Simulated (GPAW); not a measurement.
# A GW chain in GPAW: Li3As (P6_3/mmc)

How does a plane-wave GW calculation on Li3As (P6_3/mmc) run from the first input to the gap?

Main program and level: GPAW 26.7.0; LDA and many-body steps on it, plane waves.

The database entry behind the starting cell is an old determination (1937), so it need not match the best structure at ambient conditions.

**1. Set-up**

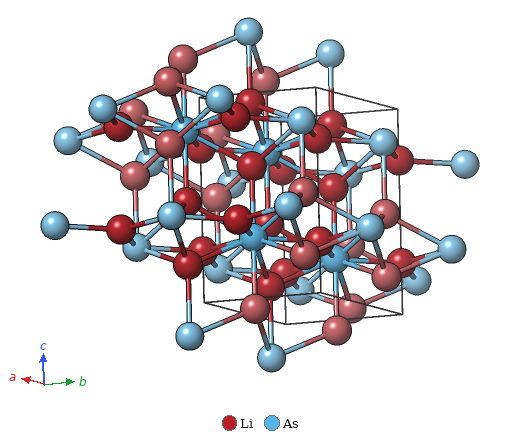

The cell as given, from a free direction (lithium red, arsenic blue). 2×1×1 cells are drawn. Some periodic images of atoms are drawn too.

The cell and positions come from the Crystallography Open Database and are kept as given unless a step says otherwise.

**2. Ground state**

This step: GPAW 26.7.0; DFT, LDA, plane waves, PAW.

The ground-state density comes first.

File run.py:

```python
import json
import numpy as np
from gpaw.mpi import world
from ase import Atoms
from gpaw import GPAW, PW, FermiDirac

atoms = Atoms(['Li', 'Li', 'Li', 'Li', 'Li', 'Li', 'As', 'As'],
    cell=[[4.3870000000, 0.0000000000, 0.0000000000],
      [-2.1935000000, 3.7992534464, 0.0000000000],
      [0.0000000000, 0.0000000000, 7.8100000000]],
    scaled_positions=[[0.0000000000, 0.0000000000, 0.2500000000],
      [0.0000000000, 0.0000000000, 0.7500000000],
      [0.3333333333, 0.6666666667, 0.5970000000],
      [0.6666666667, 0.3333333333, 0.0970000000],
      [0.3333333333, 0.6666666667, 0.9030000000],
      [0.6666666667, 0.3333333333, 0.4030000000],
      [0.3333333333, 0.6666666667, 0.2500000000],
      [0.6666666667, 0.3333333333, 0.7500000000]],
    pbc=(True, True, True))
calc = GPAW(mode=PW(600),
    xc='LDA',
    kpts={'size': (6, 6, 4), 'gamma': True},
    occupations=FermiDirac(0.001),
    nbands=-10,
    convergence={'density': 1e-6, 'bands': -3},
    maxiter=100,
    txt='gs.txt')
atoms.calc = calc
res = {'energy': atoms.get_potential_energy()}
kpts = calc.get_ibz_k_points()
res['kpts'] = kpts
res['eigenvalues'] = [calc.get_eigenvalues(kpt=k) for k in range(len(kpts))]
res['n_electrons'] = calc.get_number_of_electrons()
calc.write('gs.gpw')

if world.rank == 0:
    with open('result.json', 'w') as f:
        json.dump(res, f, default=lambda x: x.tolist())
```

Started as:

```sh
mpirun -n 4 gpaw python run.py
```

Numbers of over 12 decimals in the logs are rounded to 6 here.

The program printed:

```text
__  _  _
 | _ |_)|_||  |
 |__||  | ||/\| - 26.7.0

Input parameters:
  mode=PW(ecut=600.0),
  convergence={'density': 1e-06, 'bands': -3},
  kpts=MonkhorstPack(size=(6, 6, 4), gamma=True),
  maxiter=100,
  nbands=-10,
  occupations=Occupations(name='fermi-dirac', width=0.001, fixmagmom=False),
  xc=XC(name='LDA')
  [... matrices ...]
Diagonalizing LCAO Hamiltonian
Converting LCAO to pw mode

         Li

             As
       LiLi

             Li
         As

       Li    Li

Atoms  # Å, Bohr magnetons
|   | symbol |         x |        y |        z |    initial magnetic moments |
| 0 |     Li |  0.000000 | 0.000000 | 1.952500 | ( 0.0000,  0.0000,  0.0000) |
| 1 |     Li |  0.000000 | 0.000000 | 5.857500 | ( 0.0000,  0.0000,  0.0000) |
| 2 |     Li | -0.000000 | 2.532836 | 4.662570 | ( 0.0000,  0.0000,  0.0000) |
| 3 |     Li |  2.193500 | 1.266418 | 0.757570 | ( 0.0000,  0.0000,  0.0000) |
| 4 |     Li | -0.000000 | 2.532836 | 7.052430 | ( 0.0000,  0.0000,  0.0000) |
| 5 |     Li |  2.193500 | 1.266418 | 3.147430 | ( 0.0000,  0.0000,  0.0000) |
| 6 |     As | -0.000000 | 2.532836 | 1.952500 | ( 0.0000,  0.0000,  0.0000) |
| 7 |     As |  2.193500 | 1.266418 | 5.857500 | ( 0.0000,  0.0000,  0.0000) |

Unit cell  # Å
| periodic |         x |        y |        z |  lengths |     angles |
|      yes |  4.387000 | 0.000000 | 0.000000 | 4.387000 |  90.000000 |
|      yes | -2.193500 | 3.799253 | 0.000000 | 4.387000 |  90.000000 |
|      yes |  0.000000 | 0.000000 | 7.810000 | 7.810000 | 120.000000 |

Number of symmetries: 12
Symmetry operations  # r_c * U_cc + t_c -> r_c
|    | kind |            matrix            |
|  0 |  σ   |  1, 1, 0,  0,-1, 0,  0, 0, 1 |
|  1 |  S6  |  1, 1, 0, -1, 0, 0,  0, 0,-1 |
|  2 |  E   |  1, 0, 0,  0, 1, 0,  0, 0, 1 |
|  3 |  C2  |  1, 0, 0, -1,-1, 0,  0, 0,-1 |
|  4 |  C2  |  0, 1, 0,  1, 0, 0,  0, 0,-1 |
|  5 |  C3  |  0, 1, 0, -1,-1, 0,  0, 0, 1 |
|  6 |  S6  |  0,-1, 0,  1, 1, 0,  0, 0,-1 |
|  7 |  σ   |  0,-1, 0, -1, 0, 0,  0, 0, 1 |
|  8 |  σ   | -1, 0, 0,  1, 1, 0,  0, 0, 1 |
|  9 |  i   | -1, 0, 0,  0,-1, 0,  0, 0,-1 |
| 10 |  C3  | -1,-1, 0,  1, 0, 0,  0, 0, 1 |
| 11 |  C2  | -1,-1, 0,  0, 1, 0,  0, 0,-1 |

BZ-sampling:
  Number of BZ points: 144
  Number of IBZ points: 24

  Monkhorst-Pack size: [6, 6, 4]
  Monkhorst-Pack shift: [0.083333, 0.083333, 0.125]

K-points  # in reciprocal-cell coordinates
|     |                                coordinates |     weight |
|   0 | (  0.00000000,   0.00000000,   0.00000000) | 0.00694444 |
|   1 | (  0.00000000,   0.00000000,   0.25000000) | 0.01388889 |
|   2 | (  0.00000000,   0.00000000,   0.50000000) | 0.00694444 |
|   3 | (  0.16666667,   0.00000000,  -0.25000000) | 0.04166667 |
|   4 | (  0.16666667,   0.00000000,   0.00000000) | 0.04166667 |
|   5 | (  0.16666667,   0.00000000,   0.25000000) | 0.04166667 |
|   6 | (  0.16666667,   0.00000000,   0.50000000) | 0.04166667 |
|   7 | (  0.33333333,  -0.16666667,   0.00000000) | 0.04166667 |
|   8 | (  0.33333333,  -0.16666667,   0.25000000) | 0.08333333 |
|   9 | (  0.33333333,  -0.16666667,   0.50000000) | 0.04166667 |
| ... |                                            |            |
|  23 | (  0.50000000,   0.50000000,   0.50000000) | 0.02083333 |

Plane wave coefficients: 4371
Cutoff: 600.0 eV

Spin-components: 1 (collinear spins)
Bands:           18
Projectors:      28
Spin-degeneracy: 2
Datatype:        complex128

  Storage: CPU
  Wave functions: 30_032_640 bytes (7_508_160 per core)
  Projectors: 41_712_000 bytes (10_428_000 per core)
  [... matrices ...]
Parallelization:
  kpt:    4
  domain: 1
  band:   1

Density:
  Valence electrons: 16.0
  Components: 1
  Grid points: [25 25 45]
  Charge: 0.0  # |e|

Potential:
  Grid points: [25 25 45]

species:
  Li:
    name:    Lithium
    Z:       3.0
    valence: 1
    core:    2
    charge:  0.0  # [|e|]
    compensation charges:
      type: gauss
      rc: 0.33  # [Å]
      lmax: 2
    cutoffs:
      filter: 1.91  # [Å]
      core: 2.55  # [Å]
    projectors
    | kind |    occ | energy [eV] | rcut [Å] |
    |   2s |  1.000 |      -2.874 |    1.058 |
    |   2p |  0.000 |      -1.126 |    1.058 |
    |    s |        |      24.338 |    1.058 |

    Using partial waves for Li as LCAO basis

  As:
    name:    Arsenic
    Z:       33.0
    valence: 5
    core:    28
    charge:  0.0  # [|e|]
    compensation charges:
      type: gauss
      rc: 0.33  # [Å]
      lmax: 2
    cutoffs:
      filter: 1.87  # [Å]
      core: 2.96  # [Å]
    projectors
    | kind |    occ | energy [eV] | rcut [Å] |
    |   4s |  2.000 |     -14.691 |    1.058 |
    |   4p |  3.000 |      -5.342 |    1.058 |
    |    s |        |      12.520 |    1.058 |
    |    p |        |      21.869 |    1.058 |
    |    d |        |       0.000 |    1.058 |

    Using partial waves for As as LCAO basis

Reference energy: -124037.468422  # eV

eigensolver:
  PPCG
  Converge bands: -3
  niter=2

density mixing:
  MSR1-Mixer
  Pratt-step length: 0.05
  Maximum mixing coefficient: 0.75
  Old densities: 10
  SVD Regularization: 0.005
  Good broyden scale: 1.0
  Trust region scale: 1.0
  Backstep threshold: 4.0
  History deletion threshold: 6.0
  Fourier metric: weight=20.0, sigma=0.015

occupation numbers:
  Fermi-Dirac:
    width: 0.0010  # eV

poisson solver:
  ecut: 4800.0  # eV

xc functional:
  name: None

Initialization done in: 1.303 s

convergence criteria:
- Maximum integral of absolute [dens]ity change: 1e-06 electrons / valence electron
- Maximum [total energy] change in last 3 cyles: 0.0005 eV / valence electron
- Maximum integral of absolute [eigenst]ate change: 4e-08 eV^2 / valence electron
maximum number of iterations: 100

SCF iterations
|iter     |     time |      energy | eigst |  dens |
|iter:   1|  |  -29.067711 | +0.31 |       |
|iter:   2|  |  -29.040606 | -1.31 | -0.88 |
|iter:   3|  |  -28.844071 | -2.08 | -0.90 |
|iter:   4|  |  -28.833822 | -3.02 | -1.50 |
|iter:   5|  |  -28.833804 | -4.29 | -2.58 |
|iter:   6|  |  -28.833806c| -5.47 | -3.09 |
|iter:   7|  |  -28.833807c| -6.66 | -3.55 |
|iter:   8|  |  -28.833807c| -7.11 | -4.07 |
|iter:   9|  |  -28.833807c| -7.27 | -4.35 |
|iter:  10|  |  -28.833807c| -7.84c| -5.40 |
|iter:  11|  |  -28.833807c| -8.77c| -5.97 |
|iter:  12|  |  -28.833807c| -9.12c| -6.46c|

Converged in 12 steps
SCF loop duration: 7.451 s (0.621 s/step)
Energy contributions relative to reference atoms: (reference = -124037.468422)
  [... matrices ...]
Energy contributions:
  Kinetic:          35.695954
  Coulomb:         -32.413575
  Zero:             -0.072014
  External:          0.000000
  Xc:              -32.044171
  Entropy:          -0.000000
  Spinorbit:         0.000000
  ----------------------------
  Free energy:     -28.833807
  Extrapolated:    -28.833807

dipole moment: (-2.526216, -4.375534, 0.000017)  # |e|*Ang

Fermi level: 2.587
Eigenvalues  # (at kpt = [0.000, 0.000, 0.000])
| band index |      eig [eV] | occ [0-2] |
|          0 |        -7.756 |     2.000 |
|          1 |        -7.440 |     2.000 |
|          2 |        -1.107 |     2.000 |
|          3 |         1.681 |     2.000 |
|          4 |         1.681 |     2.000 |
|          5 |         1.781 |     2.000 |
|          6 |         2.095 |     2.000 |
|          7 |         2.095 |     2.000 |
|          8 |         3.831 |     0.000 |
|          9 |         5.525 |     0.000 |
|         10 |         5.624 |     0.000 |
|         11 |         5.669 |     0.000 |
|         12 |         5.669 |     0.000 |
|         13 |         6.015 |     0.000 |
|         14 |         6.015 |     0.000 |
|         15 |         7.806 |     0.000 |
|        ... |               |           |
|         17 |         7.815 |     0.000 |

Gap: 0.811 eV
Transition (v -> c):
  (s=0, k=0, n=7, [0.00, 0.00, 0.00]) -> (s=0, k=14, n=8, [0.33, 0.33, 0.00])
Direct/indirect transitions are different
Direct gap: 1.736 eV
Transition at: (s=0, k=0, n=7, [0.00, 0.00, 0.00])
# Writing to gs.gpw (mode='')
  [... matrices ...]
```

It took 11 s on 4 MPI ranks of Arm Neoverse V1, shared host; peak memory 0.79 GiB.

This step gave:

```
total energy               : -28.83 eV
gap                        : 0.8110 eV
k of the valence top       : 0, 0, 0
k of the conduction bottom : 0.3333, 0.3333, 0
least direct gap           : 1.736 eV
```

The gap is indirect, with the least direct gap 0.92 eV higher.

**3. Empty states on the mesh, 3×3×2 mesh, 164 bands**

The sums over transitions need many empty states on a uniform mesh; this step solves for them.

File run.py:

```python
import json
import numpy as np
from gpaw.mpi import world
from gpaw import GPAW

calc = GPAW('gs.gpw').fixed_density(kpts={'size': (3, 3, 2), 'gamma': True},
    nbands=191,
    convergence={'bands': 164},
    txt='nscf.txt')
calc.write('full.gpw', mode='all')
res = {}
kpts = calc.get_ibz_k_points()
res['kpts'] = kpts
res['eigenvalues'] = [calc.get_eigenvalues(kpt=k) for k in range(len(kpts))]
res['n_electrons'] = calc.get_number_of_electrons()

if world.rank == 0:
    with open('result.json', 'w') as f:
        json.dump(res, f, default=lambda x: x.tolist())
```

Started as:

```sh
mpirun -n 4 gpaw python run.py
```

The program printed:

```text
Diagonalizing LCAO Hamiltonian
Converting LCAO to pw mode
convergence criteria:
- Maximum integral of absolute [eigenst]ate change: 4e-08 eV^2 / valence electron
maximum number of iterations: 100

SCF iterations
|iter     |     time |      energy | eigst |  dens |
|iter:   1|  |             | +4.57 |       |
|iter:   2|  |             | +3.36 |       |
|iter:   3|  |             | +2.26 |       |
[...]
|iter:  16|  |             | -6.63 |       |
|iter:  17|  |             | -7.13 |       |
|iter:  18|  |             | -7.42c|       |
SCF steps: 18
  __  _  _
 | _ |_)|_||  |
 |__||  | ||/\| - 26.7.0

Input parameters:
  mode=PW(ecut=600.0),
  convergence={'bands': 164},
  gpts=array([25, 25, 45]),
  kpts=MonkhorstPack(size=(3, 3, 2), gamma=True),
  maxiter=100,
  nbands=191,
  occupations=Occupations(name='fermi-dirac', width=0.001, fixmagmom=False),
  parallel={},
  xc=XC(name='LDA')
# Writing to full.gpw (mode='all')
  [... matrices ...]

timing:  # [seconds]
  Total: 0.072  # ━━━━━━━━━━━━━━━━━━━━━━━━━━━━━━━━━━━━━━━━━━━━━━━━━━━━━━━━━━━
```

Wall time 52 s (4 MPI ranks); peak memory 0.87 GiB; 3.4 min of CPU time.

This step gave:

```
gap                                                           : 0.8110 eV
k of the valence top                                          : 0, 0, 0
k of the conduction bottom                                    : 0.3333, 0.3333, 0
least direct gap                                              : 1.736 eV
k points computed                                             : 6
lowest point of the top converged band, above the valence top : 58.3679 eV
```

On this mesh the gap is 0.811 eV.

**4. Screening and self-energy, 3×3×2 mesh, 154 bands, screening to 65 eV**

Now the one-shot GW correction: screening in the RPA, then the self-energy of the levels asked for.

This step: G0W0 on LDA, plane waves, PAW.

File run.py:

```python
import json
import numpy as np
from gpaw.mpi import world
from gpaw.response.g0w0 import G0W0

gw = G0W0('full.gpw',
    filename='gw',
    kpts=[0, 4],
    bands=(6, 10),
    ecut=65,
    nbands=154,
    integrate_gamma='WS',
    ppa=True)
gw.calculate()
res = {mode: {k: v for k, v in r.items() if k != 'sigma_eskwn'}
       for mode, r in gw.all_results.items()}

if world.rank == 0:
    with open('result.json', 'w') as f:
        json.dump(res, f, default=lambda x: x.tolist())
```

Started as:

```sh
mpirun -n 4 gpaw python run.py
```

The program printed:

```text
Using integrator: PointIntegrator
FrequencyGridDescriptor(from 0.000+0.000j to 0.000+27.211j eV, 2 points)
Nonperiodic BCs:  [False False False]
Using integrator: PointIntegrator
FrequencyGridDescriptor(from 0.000+0.000j to 0.000+27.211j eV, 2 points)
Nonperiodic BCs:  [False False False]
  ___  _ _ _
 |   || | | |
 | | || | | |
 |__ ||_____|
 |___|

BZ k-points: Symmetries present (total): 12

  [... matrices ...]
18 k-points: 3 x 3 x 2 Monkhorst-Pack grid + [0.000000,0.000000,1/4]
6 k-points in the irreducible part of the Brillouin zone
       k-points in crystal coordinates                weights
   0:     0.00000000    0.00000000    0.00000000          1/18
   1:     0.00000000    0.00000000    0.50000000          1/18
   2:     0.33333333    0.00000000    0.00000000          6/18
   3:     0.33333333    0.00000000    0.50000000          6/18
   4:     0.33333333    0.33333333    0.00000000          2/18
   5:     0.33333333    0.33333333    0.50000000          2/18

Distributing spins, k-points and bands (1 x 2 x 4) over 4 processes
Number of blocks: 1

Quasi particle states:
k-points (IBZ indices): [0, 4]
Band range: (6, 10)
  [... matrices ...]
Computational parameters:
Plane wave cut-off: 65 eV
Number of bands: 154
Coulomb cutoff: None
Broadening: 0.1 eV

fxc modes: GW
Kernel: RPA
Using Godby-Needs plasmon-pole approximation:
  Fitting energy: i*E0, E0 = 1.000 Hartree
Summing all q:

Calculating screened Coulomb potential
No Coulomb truncation
FrequencyGridDescriptor(from 0.000+0.000j to 0.000+27.211j eV, 2 points)
Removing empty qpoint cache files...

Calculating chi0 body with:
    Ground state adapter containing:
    Number of spins: 1
    Number of kpoints: 18
    Number of irreducible kpoints: 6
    Number of completely occupied states: 8
    Number of partially occupied states: 8
    Occupied states memory: 3.433228 M / cpu

    Linear response parametrization:
    q_c: [0.0, 0.0, 0.0]
    Number of frequency points: 2
    Planewave cutoff: 65.0
    Number of bands: 154
    Number of planewaves: 149
    Broadening (eta): 1e-06
    comm.size: 4
    kncomm.size: 4
    blockcomm.size: 1

    Memory estimate of potentially large arrays:
        chi0_wGG: 0.677521 M / cpu
Integrating chi0 body.

Symmetries of q_c:
    Direct symmetries (Uq -> q): 12
    Indirect symmetries (TUq -> q): 0
In total 12 allowed symmetries.

  [... matrices ...]
6 groups of equivalent kpoints. 66.666667% reduction.

Integral kind: response function
Integrating chi0 head and wings.

Symmetries of q_c:
    Direct symmetries (Uq -> q): 12
    Indirect symmetries (TUq -> q): 0
In total 12 allowed symmetries.

  [... matrices ...]
6 groups of equivalent kpoints. 66.666667% reduction.

Integral kind: response function wings

Calculating chi0 body with:
    Ground state adapter containing:
    Number of spins: 1
    Number of kpoints: 18
    Number of irreducible kpoints: 6
    Number of completely occupied states: 8
    Number of partially occupied states: 8
    Occupied states memory: 3.433228 M / cpu

[... the further q-points ...]

Results:
f:      Occupation numbers
eps:     KS-eigenvalues [eV]
vxc:     KS vxc [eV]
exx:     Exact exchange [eV]
sigma:   Self-energies [eV]
dsigma:  Self-energy derivatives
Z:       Renormalization factors
qp:      QP-energies [eV]

k-point 0 (0): (0.000, 0.000, 0.000)                GW
band       f     eps     vxc     exx   sigma  dsigma       Z      qp
                                                                   GW
   6   1.000   2.095 -13.042 -14.829   1.451  -0.299   0.770   1.836
   7   1.000   2.095 -13.042 -14.829   1.451  -0.299   0.770   1.836
   8   0.000   3.831  -9.913  -5.930  -3.377  -0.276   0.783   4.306
   9   0.000   5.525  -9.237  -4.578  -3.829  -0.290   0.775   6.169

k-point 1 (4): (0.333, 0.333, 0.000)                GW
band       f     eps     vxc     exx   sigma  dsigma       Z      qp
                                                                   GW
   6   1.000   0.758 -11.318 -13.489   1.629  -0.318   0.759   0.347
   7   1.000   0.758 -11.318 -13.489   1.629  -0.318   0.759   0.347
   8   0.000   2.906  -7.110  -3.645  -3.132  -0.268   0.788   3.168
   9   0.000   6.796  -9.232  -4.122  -4.245  -0.293   0.774   7.465
```

Run time: 22 s. Hardware: 4 MPI ranks; peak memory 1.4 GiB; 87 s of CPU time.

Numbers from this step:

```
G0W0 gap on the points computed              : 1.332 eV
least direct G0W0 gap on the computed points : 2.469 eV
Z at the valence top                         : 0.7696
Z at the conduction bottom                   : 0.7884
starting gap on the mesh                     : 0.8110 eV
k of the valence top                         : 0, 0, 0
k of the conduction bottom                   : 0.3333, 0.3333, 0
```

The gap on the mesh goes from 0.81 eV to 1.33 eV, a correction of +0.52 eV.

Limits: finite bands, cutoff and mesh; no spin-orbit coupling; coarse k mesh. v1 is the top filled band, c1 the lowest empty one. The levels before and after the correction (eV, zero at the valence-band top of each column):

```
           conduction bottom  valence top
Kohn-Sham               0.81         0.00
     G0W0               1.33         0.00
```

```
                           level  energy (eV)
Kohn-Sham                Γ v2-v1        0.000
Kohn-Sham                   Γ c1        1.736
Kohn-Sham                   Γ c2        3.430
Kohn-Sham  (0.333 0.333 0) v2-v1       -1.337
Kohn-Sham     (0.333 0.333 0) c1        0.811
Kohn-Sham     (0.333 0.333 0) c2        4.700
     G0W0                Γ v2-v1        0.000
     G0W0                   Γ c1        2.469
     G0W0                   Γ c2        4.332
     G0W0  (0.333 0.333 0) v2-v1       -1.490
     G0W0     (0.333 0.333 0) c1        1.332
     G0W0     (0.333 0.333 0) c2        5.628
```

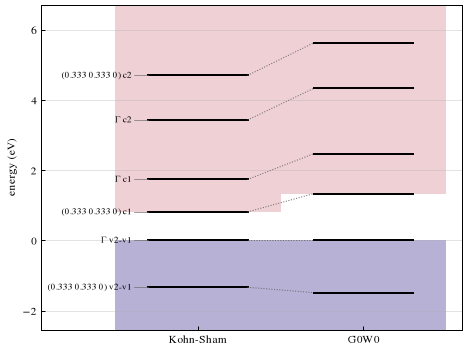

Levels before and after the correction. Shaded: valence and conduction bands.

**5. Where the time went**

Times are wall times on 4 MPI ranks of Arm Neoverse V1, shared host, good to a factor of about two.

```
                     step  time  share  memory (GiB)
             ground state  11 s   13 %          0.79
 empty states on the mesh  52 s   62 %          0.87
screening and self-energy  22 s   26 %           1.4
```

**6. Results**

```
LDA gap              : 0.81 eV, indirect
G0W0 gap on the mesh : 1.33 eV
GW settings          : 3×3×2 mesh, 154 bands, screening to 65 eV, Godby-Needs plasmon pole
known limits         : not at the basis limit; no spin-orbit coupling; coarse k mesh
```

**Reading.** G0W0 moves the gap on the mesh from 0.81 eV to 1.33 eV (+0.52 eV), with Z of 0.77 and 0.79 at the edges. Only 2 of the mesh's irreducible points were corrected, so a valley elsewhere could overtake. The dearest step here is «empty states on the mesh». Bands and cutoff are finite, so the gap is not at the basis limit. The miss can reach some tenths of an eV and take either sign; the mesh is an error of its own. These stock PAW sets were not made for GW; the filled d or f shell of As lies in the frozen core, which bears on start and correction. In the G0W0 run levels were corrected at 2 k points alone, so a gap called «on the mesh» is the least over those, and an edge elsewhere would be missed. The 3×3×2 mesh is coarse for this cell, which bears on the long-range parts of exchange and screening. The many-body steps are scalar-relativistic: spin-orbit coupling is not in them.

[Paths, hosts, dates, memory and timing lines, banners, echoed tables and standing remarks are left out of the program output.]

[Logs are printed without paths, hosts, clocks, repeated set-up lines and the standing remarks that a program may print on its own settings, such as how far it seeks lower states.]

[Runs of the session that timed out or met a known fault of the program may be left out.]

[Hosts, paths, dates, database ids (printed as entryN), source tags and the programs' standing remarks are cut or masked in the printed files.]
